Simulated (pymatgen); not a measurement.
# MgIn₂S₄ seen with X-rays and with neutrons

MgIn₂S₄, cubic, space group Fd3̄m (No. 227); a = 10.687 Å. Both patterns were computed from this one structure by kinematic theory, for Mo Kα₁ radiation (0.7093 Å) and neutrons of 1.1545 Å (nuclear scattering alone). The axis d doesn’t depend on the wavelength, so lines of the same planes stand at the same place.

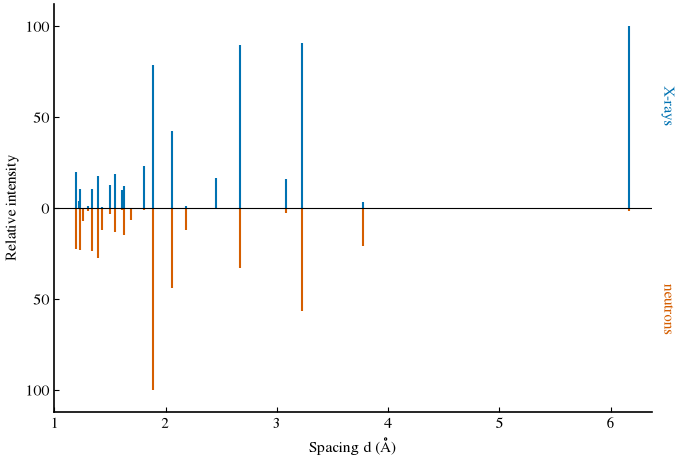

In the range that both cover, (111) (d = 6.170 Å) is the strongest line with X-rays and (440) (d = 1.889 Å) with neutrons. (111) goes from 100 % with X-rays to 2 % with neutrons. X-rays scatter from electrons, so In with 49 of them outweighs Mg with 12, and the atoms' scattering falls off towards small d. Neutrons scatter from nuclei, without such a fall-off, and with scattering lengths that have nothing to do with the number of electrons: 4.1 fm for In, 2.8 fm for S and 5.4 fm for Mg. The X-ray pattern was computed with B factors of 1.3 to 1.6 Å², the neutron pattern with B factors of 0.3 to 0.7 Å². Both patterns are scaled to their strongest line in the range shown, and some weak lines are left out.

What the underlying runs cost (pymatgen, MgIn2S4), all on 1 thread of Arm Neoverse V1, shared host:

| run | wall time |
| --- | --- |
| X-ray powder pattern | 1.9 s |
| neutron powder pattern | 1.9 s |
